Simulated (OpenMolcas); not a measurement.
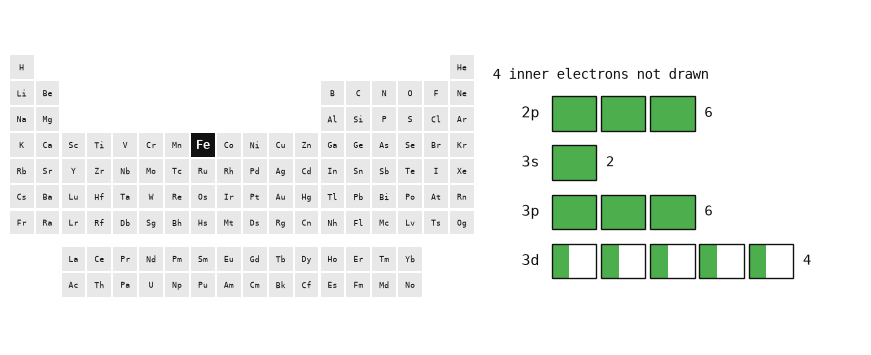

Fig. 1: Left, the place of iron in the periodic table; right, the outer shells of the leading configuration of the lowest level: a box for each of the 2l + 1 orbitals, shaded by the share of the shell that is filled, with the electron count at the right.

## Multiconfigurational calculation for Fe⁴⁺

System: Fe⁴⁺, among 6 point charges of −1.1 e at 1.88 Å, tetragonal octahedron (D4h), axial distortion 0.96, whose field is part of the energies.
Method: state-averaged SS-CASPT2, IPEA shift 0.25, imaginary shift 0.1 hartree, closed shells 3s 3p correlated, active space 4 electrons in the shell 3d, basis ANO-RCC-VDZP, DKH2 scalar Hamiltonian, spin-orbit coupling by RASSI with atomic mean-field integrals (OpenMolcas).

## The input
```
&GATEWAY
Coord
1

Fe 0.0 0.0 0.0
Basis=ANO-RCC-VDZP
Group=XYZ
NoMove
AngMom=0.0 0.0 0.0
AMFI
XField
3 Angstrom 0
1.880000 0.000000 0.000000 -1.100000
0.000000 1.880000 0.000000 -1.100000
0.000000 0.000000 1.804800 -1.100000
&SEWARD
&RASSCF
FileOrb=start.orb
Symmetry=1
Spin=5
nActEl=4 0 0
Inactive=3 6
Ras2=5 0
CIRoot=5 5 1
SDav=5
CIMx=300
Iter=120 100
PrWF=0.3
OrbListing=Nothing
MaxOrb=0
>>> COPY $Project.JobIph JOB001
&RASSCF
FileOrb=start.orb
Symmetry=1
Spin=3
nActEl=4 0 0
Inactive=3 6
Ras2=5 0
CIRoot=45 45 1
SDav=45
CIMx=300
Iter=120 100
PrWF=0.3
OrbListing=Nothing
MaxOrb=0
>>> COPY $Project.JobIph JOB002
&RASSCF
FileOrb=start.orb
Symmetry=1
Spin=1
nActEl=4 0 0
Inactive=3 6
Ras2=5 0
CIRoot=50 50 1
SDav=50
CIMx=300
Iter=120 100
PrWF=0.3
OrbListing=Nothing
MaxOrb=0
>>> COPY $Project.JobIph JOB003
&RASSI
NrOfJobIphs=3 5 45 50
1 2 3 4 5
1 2 3 4 5 6 7 8 9 10 11 12 13 14 15 16 17 18 19 20 21 22 23 24 25 26 27
28 29 30 31 32 33 34 35 36 37 38 39 40 41 42 43 44 45
1 2 3 4 5 6 7 8 9 10 11 12 13 14 15 16 17 18 19 20 21 22 23 24 25 26 27
28 29 30 31 32 33 34 35 36 37 38 39 40 41 42 43 44 45 46 47 48 49 50
IphNames
JOB001
JOB002
JOB003
EJob
SpinOrbit
DIPRint=1.0
SOCoupling=1000.0
Subsets=2
Property=9
'ANGMOM' 1 'ANGMOM' 2 'ANGMOM' 3 'MLTPL  1' 1 'MLTPL  1' 2 'MLTPL  1' 3
'AMFI' 1 'AMFI' 2 'AMFI' 3
SOProperty=3
'ANGMOM' 1 'ANGMOM' 2 'ANGMOM' 3
>>> COPY JOB001 $Project.JobIph
&CASPT2
Multistate=5 1 2 3 4 5
NoMult
Frozen=2 3
IPEA=0.25
Imaginary=0.1
MaxIter=60
WThr=0.0 0.3 0.05
PrWF=0.5
NoMix
>>> COPY JOB002 $Project.JobIph
&CASPT2
Multistate=45 1 2 3 4 5 6 7 8 9 10 11 12 13 14 15 16 17 18 19 20 21 22
23 24 25 26 27 28 29 30 31 32 33 34 35 36 37 38 39 40 41 42 43 44 45
NoMult
Frozen=2 3
IPEA=0.25
Imaginary=0.1
MaxIter=60
WThr=0.0 0.3 0.05
PrWF=0.5
NoMix
>>> COPY JOB003 $Project.JobIph
&CASPT2
Multistate=50 1 2 3 4 5 6 7 8 9 10 11 12 13 14 15 16 17 18 19 20 21 22
23 24 25 26 27 28 29 30 31 32 33 34 35 36 37 38 39 40 41 42 43 44 45 46
47 48 49 50
NoMult
Frozen=2 3
IPEA=0.25
Imaginary=0.1
MaxIter=60
WThr=0.0 0.3 0.05
PrWF=0.5
NoMix
```

The file start.orb holds starting orbitals from an earlier step. A driver script formed the levels outside the program, from RASSI's spin-orbit matrix and the CASPT2 energies (for multi-state variants, the effective Hamiltonian), averaged over the components of each term or state. The log and the time are those of the CASPT2 step.

Hardware: 1 thread of Intel Xeon (Granite Rapids), 16 GiB of memory available, shared host.

Launched with:
```bash
OMP_NUM_THREADS=1 MOLCAS_MEM=1689 MOLCAS_PROJECT=a pymolcas a.inp > a.log  # once for each step of the input, in one work folder
```

## The program's output (extracts)
```
--- CASPT2 ---
Orbital specifications:
      -----------------------

      Symmetry species                           1   2
                                                ag  au
      Frozen orbitals                            2   3
      Inactive orbitals                          1   3
      Active orbitals                            5   0
      Secondary orbitals                         7  13
      Deleted orbitals                           0   0
      Number of basis functions                 15  19
Type of calculation                        SS-CASPT2
      Fock operator                              state-specific
      IPEA shift                                 0.25
      Real shift                                 0.00
      Imaginary shift                            0.10
      The input orbitals will be transformed to quasi-canonical
Reference energy:       -1275.0399407256
      E2 (Non-variational):      -0.2298008601
      Shift correction:          -0.0000477135
      E2 (Variational):          -0.2298485736
      Total energy:           -1275.2697892992
      Residual norm:              0.0000002352
      Reference weight:           0.96929
      Contributions to the CASPT2 correlation energy
      Active & Virtual Only:         -0.0248464725
      One Inactive Excited:          -0.1141066927
      Two Inactive Excited:          -0.0908476949
Reference energy:       -1275.0360585509
      E2 (Non-variational):      -0.2298021799
      Shift correction:          -0.0000477590
      E2 (Variational):          -0.2298499388
      Total energy:           -1275.2659084898
      Residual norm:              0.0000002385
      Reference weight:           0.96928
      Contributions to the CASPT2 correlation energy
      Active & Virtual Only:         -0.0248022671
      One Inactive Excited:          -0.1141519217
      Two Inactive Excited:          -0.0908479911
::    CASPT2 Root  1     Total energy:  -1275.26978930
::    CASPT2 Root  2     Total energy:  -1275.26590849
::    CASPT2 Root  3     Total energy:  -1275.26043302
::    CASPT2 Root  4     Total energy:  -1275.26043302
::    CASPT2 Root  5     Total energy:  -1275.25823835
--- CASPT2 ---
Orbital specifications:
      -----------------------

      Symmetry species                           1   2
                                                ag  au
      Frozen orbitals                            2   3
      Inactive orbitals                          1   3
      Active orbitals                            5   0
      Secondary orbitals                         7  13
      Deleted orbitals                           0   0
      Number of basis functions                 15  19
Type of calculation                        SS-CASPT2
      Fock operator                              state-specific
      IPEA shift                                 0.25
      Real shift                                 0.00
      Imaginary shift                            0.10
      The input orbitals will be transformed to quasi-canonical
Reference energy:       -1274.9186539758
      E2 (Non-variational):      -0.2309599853
      Shift correction:          -0.0000505727
      E2 (Variational):          -0.2310105579
      Total energy:           -1275.1496645337
      Residual norm:              0.0000001023
      Reference weight:           0.96890
      Contributions to the CASPT2 correlation energy
      Active & Virtual Only:         -0.0237659236
      One Inactive Excited:          -0.1211035435
      Two Inactive Excited:          -0.0860905182
Reference energy:       -1274.9181818414
      E2 (Non-variational):      -0.2309216952
      Shift correction:          -0.0000505489
      E2 (Variational):          -0.2309722442
      Total energy:           -1275.1491540855
      Residual norm:              0.0000001029
      Reference weight:           0.96890
      Contributions to the CASPT2 correlation energy
      Active & Virtual Only:         -0.0237318415
      One Inactive Excited:          -0.1212489088
      Two Inactive Excited:          -0.0859409450
::    CASPT2 Root  1     Total energy:  -1275.14966453
::    CASPT2 Root  2     Total energy:  -1275.14915409
::    CASPT2 Root  3     Total energy:  -1275.14915408
::    CASPT2 Root  4     Total energy:  -1275.14817560
::    CASPT2 Root  5     Total energy:  -1275.14664814
::    CASPT2 Root  6     Total energy:  -1275.14313802
::    CASPT2 Root  7     Total energy:  -1275.14313802
::    CASPT2 Root  8     Total energy:  -1275.14380289
::    CASPT2 Root  9     Total energy:  -1275.14326390
::    CASPT2 Root 10     Total energy:  -1275.14326391
::    CASPT2 Root 11     Total energy:  -1275.14385655
::    CASPT2 Root 12     Total energy:  -1275.14214571
::    CASPT2 Root 13     Total energy:  -1275.14253988
::    CASPT2 Root 14     Total energy:  -1275.14253988
::    CASPT2 Root 15     Total energy:  -1275.14002589
::    CASPT2 Root 16     Total energy:  -1275.13669293
::    CASPT2 Root 17     Total energy:  -1275.13669293
::    CASPT2 Root 18     Total energy:  -1275.13509807
::    CASPT2 Root 19     Total energy:  -1275.12628988
::    CASPT2 Root 20     Total energy:  -1275.12628987
::    CASPT2 Root 21     Total energy:  -1275.12518904
::    CASPT2 Root 22     Total energy:  -1275.12627690
::    CASPT2 Root 23     Total energy:  -1275.12216250
::    CASPT2 Root 24     Total energy:  -1275.12216250
::    CASPT2 Root 25     Total energy:  -1275.12196146
::    CASPT2 Root 26     Total energy:  -1275.12174882
::    CASPT2 Root 27     Total energy:  -1275.12122938
::    CASPT2 Root 28     Total energy:  -1275.11504393
::    CASPT2 Root 29     Total energy:  -1275.11443300
::    CASPT2 Root 30     Total energy:  -1275.11443300
--- CASPT2 ---
Orbital specifications:
      -----------------------

      Symmetry species                           1   2
                                                ag  au
      Frozen orbitals                            2   3
      Inactive orbitals                          1   3
      Active orbitals                            5   0
      Secondary orbitals                         7  13
      Deleted orbitals                           0   0
      Number of basis functions                 15  19
Type of calculation                        SS-CASPT2
      Fock operator                              state-specific
      IPEA shift                                 0.25
      Real shift                                 0.00
      Imaginary shift                            0.10
      The input orbitals will be transformed to quasi-canonical
Reference energy:       -1274.8595515627
      E2 (Non-variational):      -0.2323195400
      Shift correction:          -0.0000506792
      E2 (Variational):          -0.2323702192
      Total energy:           -1275.0919217818
      Residual norm:              0.0000000661
      Reference weight:           0.96866
      Contributions to the CASPT2 correlation energy
      Active & Virtual Only:         -0.0222700462
      One Inactive Excited:          -0.1279083379
      Two Inactive Excited:          -0.0821411560
Reference energy:       -1274.8595382863
      E2 (Non-variational):      -0.2326427665
      Shift correction:          -0.0000506425
      E2 (Variational):          -0.2326934089
      Total energy:           -1275.0922316953
      Residual norm:              0.0000000660
      Reference weight:           0.96863
      Contributions to the CASPT2 correlation energy
      Active & Virtual Only:         -0.0224730860
      One Inactive Excited:          -0.1273462775
      Two Inactive Excited:          -0.0828234030
::    CASPT2 Root  1     Total energy:  -1275.09192178
::    CASPT2 Root  2     Total energy:  -1275.09223170
::    CASPT2 Root  3     Total energy:  -1275.08984993
::    CASPT2 Root  4     Total energy:  -1275.08976511
::    CASPT2 Root  5     Total energy:  -1275.08976511
::    CASPT2 Root  6     Total energy:  -1275.08751269
::    CASPT2 Root  7     Total energy:  -1275.09201893
::    CASPT2 Root  8     Total energy:  -1275.08629390
::    CASPT2 Root  9     Total energy:  -1275.08629390
::    CASPT2 Root 10     Total energy:  -1275.08820323
::    CASPT2 Root 11     Total energy:  -1275.08611160
::    CASPT2 Root 12     Total energy:  -1275.08611160
::    CASPT2 Root 13     Total energy:  -1275.08690336
::    CASPT2 Root 14     Total energy:  -1275.08712058
::    CASPT2 Root 15     Total energy:  -1275.08712058
::    CASPT2 Root 16     Total energy:  -1275.08442875
::    CASPT2 Root 17     Total energy:  -1275.08655970
::    CASPT2 Root 18     Total energy:  -1275.08500683
::    CASPT2 Root 19     Total energy:  -1275.07456081
::    CASPT2 Root 20     Total energy:  -1275.07456080
::    CASPT2 Root 21     Total energy:  -1275.07443372
::    CASPT2 Root 22     Total energy:  -1275.07311662
::    CASPT2 Root 23     Total energy:  -1275.07121391
::    CASPT2 Root 24     Total energy:  -1275.04824752
::    CASPT2 Root 25     Total energy:  -1275.04610499
::    CASPT2 Root 26     Total energy:  -1275.03785232
::    CASPT2 Root 27     Total energy:  -1275.03650237
::    CASPT2 Root 28     Total energy:  -1275.03650237
::    CASPT2 Root 29     Total energy:  -1275.01225911
::    CASPT2 Root 30     Total energy:  -1275.01225911
```

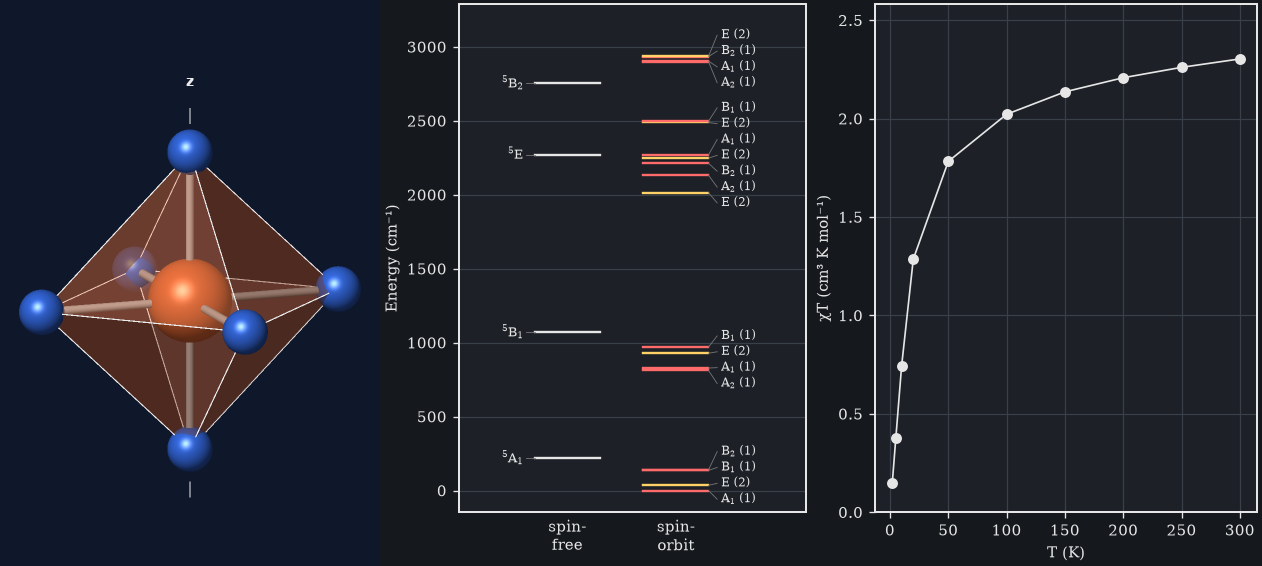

Fig. 2: Fe⁴⁺ (3d⁴) among 6 point charges of −1.1 e at 1.88 Å, arranged as: tetragonal octahedron (D4h), axial distortion 0.96, with its levels and susceptibility. Labels give the representation in O, Td, D4 or D3 as the site allows (double group for half-integer spin) where it could be assigned and, in brackets, the degeneracy; spin-free states, where drawn, share the zero of the spin-orbit levels. Powder susceptibility by Van Vleck's formula. The ground level is A₁, non-degenerate, 100 % from states of spin multiplicity 5. The next level lies at 35 cm⁻¹ (E). The lowest spin-free state is ⁵A₁, from the free-ion D term; of the same spin there follow at 852 cm⁻¹ (⁵B₁), 2,050 cm⁻¹ (⁵E) and 2,540 cm⁻¹ (⁵B₂) above it. χT is 0.150 cm³ K mol⁻¹ at 2 K and 2.30 at 300 K, an effective moment of 4.29 μB.

## Key numbers

```
                                 quantity                value
                                  outcome            converged
      energy of the lowest spin-free term  −1275.26979 hartree
    energy of the lowest spin-orbit level  −1275.27078 hartree
                CASPT2 correlation energy      −0.2298 hartree
largest spread among components of a term             0.0 cm⁻¹
                  lowest reference weight                0.957
                                wall time                3.8 s
```

## Notes

To bear in mind: point charges lack covalency, field too small at true ligand charges; small active space favours high spin, ground spin may be wrong.
